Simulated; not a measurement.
# How the atoms sit in BN

BN (space group R3m, No. 160), with a = 2.489 Å and c = 9.672 Å. The picture shows the structure after relaxing cell and atoms with LDA.

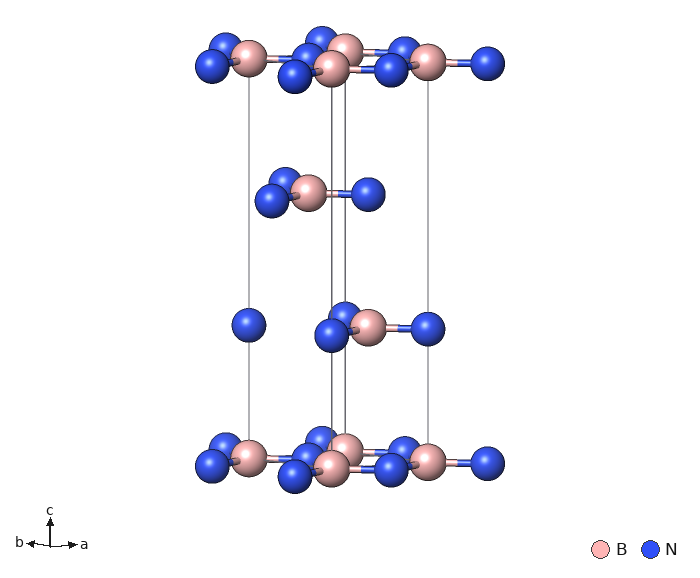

The frame is the conventional cell. Atoms beyond the cell are drawn where they complete the neighbours of those inside.

Around each B lie three N, in a flat triangle, 1.44 Å away. Each N is bound to three B. The bonds drawn link the atoms into layers; none run from one layer to the next.

With 3 formula units in a cell of 51.9 Å³ the density is 2.38 g/cm³.

Cost of the run (cell relaxation, LDA, BN, 2 atoms, k-mesh 12×12×12, cutoff 1142.9 eV): 19 s of wall time on 4 threads of AMD EPYC (Zen 3), shared host.
